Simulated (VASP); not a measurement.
# CaO (Lime): pressure against volume scale, fitted and tested on a withheld row

System: CaO (Lime), 1 Ca and 1 O in the cell, space group Fm-3m. From the study “CaO (Lime): structure and properties in VASP”.

Method: r2SCAN with rVV10; plane waves and PAW (Ca_sv, O) (VASP 6.6.1). Settings shared by all rows: PAW datasets (Ca_sv, O), PAW release PBE 64, 10×10×10 k-mesh, ENCUT 520 eV, ISMEAR 0, SIGMA 0.05 eV. Semilocal functionals usually underestimate gaps. No search among competing phases was made, and a listed structure need not be the one stable at ambient conditions. All values are for a static lattice at zero temperature.

Computed values, one withheld:

```
volume scale  pressure (GPa)
        0.94            8.49
        0.96            5.34
        0.98            2.51
           1           -0.02
        1.02           -2.30
        1.04               ?
        1.06           -6.19
```

Q: Fit the rows given and predict the pressure at volume scale = 1.04.

**Law.** The bulk modulus is B = −dP/d ln V, and it changes with volume, so the pressure is fitted as a parabola in u = ln(V/1). In symbols, P = c0 + c1 u + c2 u², with pressure in GPa.

**Fit.** Least squares on 6 rows gives c0 = -0.026717, c1 = -121.044 and c2 = 264.593.

```
volume scale          u  computed     fit  computed − fit
        0.94  -0.061875      8.49   8.476           0.014
        0.96  -0.040822      5.34   5.355          -0.015
        0.98  -0.020203      2.51   2.527          -0.017
           1          0     -0.02  -0.027           0.007
        1.02   0.019803     -2.30  -2.320           0.020
        1.06   0.058269     -6.19  -6.181          -0.009
```

At V = 1, where u = 0, the slope gives B = −dP/d ln V = 121 GPa. The fit crosses zero pressure at u = -2.2e-4, V = 0.9998.

**Prediction.** At volume scale = 1.04, u = 0.039221, so the law predicts -4.367 GPa. The computed value is -4.35 GPa, 0.017 above the prediction (0.4 % of it). The row lies between fitted rows, so this is an interpolation. The miss is about equal to the rms residual of the fit, 0.014.

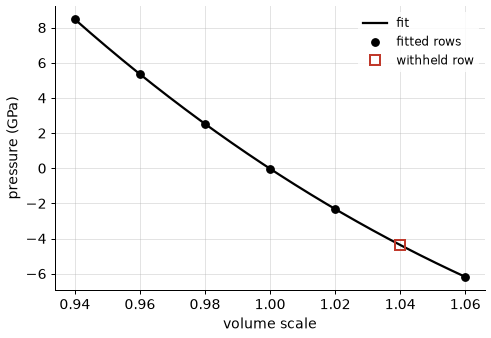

The rows, the fitted law and the withheld row.

Wall times in the study that this comes from, which may hold more runs than are used here (VASP, SCF, r2SCAN+rVV10, CaO, 2 atoms, k-mesh 10×10×10, cutoff 520 eV): 7 runs, 2.4 to 3 min each, on 2 MPI ranks of AMD EPYC 7R43 (Zen 3), shared host.

[Lines on the potential files, build, host, timing and source positions are cut from VASP's logs without a mark.]

[Logs are printed without paths, hosts, clocks, repeated set-up lines and the standing remarks that a program may print on its own settings, such as how far it seeks lower states.]

[Hosts, paths, dates, database ids (printed as entryN), source tags and the programs' standing remarks are cut or masked in the printed files.]

[A measured line is paired with the nearest computed mode of its activity, which favours agreement.]

[In band tables of VASP the shares of atoms and orbitals are scaled to a sum of 1 inside the atoms' spheres.]
